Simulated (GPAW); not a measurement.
The N K edge of atom 5 in Ti3AlN (Pm-3m), with 6 Ti at 2.06 Å (octahedral, site symmetry m-3m), was computed in 3 ways: excited-electron core hole (neutral cell), half core hole and no core hole. Program and functional: GPAW, LDA, Gaussian full width 0.9 eV up to 4 eV, rising linearly to 3.5 eV at 25 eV; cells of 5 and 20 atoms (the run without a hole in the smaller).

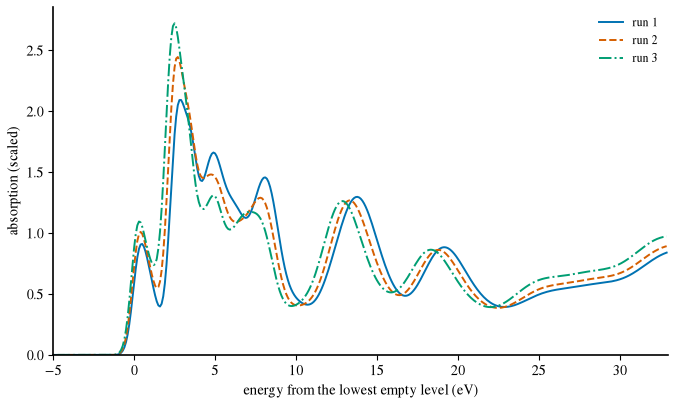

Each run is counted from its own lowest empty level or Fermi level and scaled to a mean of 1 over its first 20 eV.

Which run is which?

Run 1: no core hole (area from −2 to 6 eV 8.0, main maxima 0.5 eV (0.91), 2.9 eV (2.09), 4.9 eV (1.66), 8.1 eV (1.46) and 13.8 eV (1.30)). Run 2: half core hole (area from −2 to 6 eV 8.6, main maxima 0.4 eV (1.01), 2.7 eV (2.45), 7.8 eV (1.29) and 13.3 eV (1.27)). Run 3: excited-electron core hole (neutral cell) (area from −2 to 6 eV 9.0, main maxima 0.3 eV (1.09), 2.5 eV (2.72), 4.9 eV (1.31), 7.2 eV (1.17) and 12.9 eV (1.26)). With each curve scaled to its own mean, the area from −2 to 6 eV with the hole is 9.0 against 8.0, and the centre of weight from −1 to 20 eV moves by -0.5 eV (first and strongest maxima below 20 eV: 0.5 eV (0.91), 2.9 eV (2.09), 4.9 eV (1.66) and 8.1 eV (1.46) without the hole, 0.3 eV (1.09), 2.5 eV (2.72), 4.9 eV (1.31) and 12.9 eV (1.26) with it); the shape changes all the same, by 31 % r.m.s.

Measured cost of this study's runs, whether or not they are used above (GPAW, LDA, Ti3AlN, cutoff 500 eV), all on 4 MPI ranks of Arm Neoverse V2, shared host:

| run | atoms | k-mesh | spectrum's k-mesh | empty bands | core hole | wall time |
| --- | --- | --- | --- | --- | --- | --- |
| SCF | 5 | 6×6×6 | – | – | – | 12 s |
| core-level spectrum | 5 | 8×8×8 | 8×8×8 | 60 | – | 42 s |
| core-level spectrum | 20 | 4×4×4 | 5×5×5 | 229 | XCH | 10 min |
| core-level spectrum | 20 | 4×4×4 | 5×5×5 | 229 | HCH | 11 min |

[Hosts, paths, dates, database ids (printed as entryN), source tags and the programs' standing remarks are cut or masked in the printed files.]

[Lists of maxima count a maximum above −3 eV only where it reaches 4 % of the highest in the window and stands out from its surroundings by 2 % of it (1.5 % where it reaches 55 %); shoulders and weaker maxima are passed over, and of the rest the first, up to two pre-edge ones and the few strongest are named.]
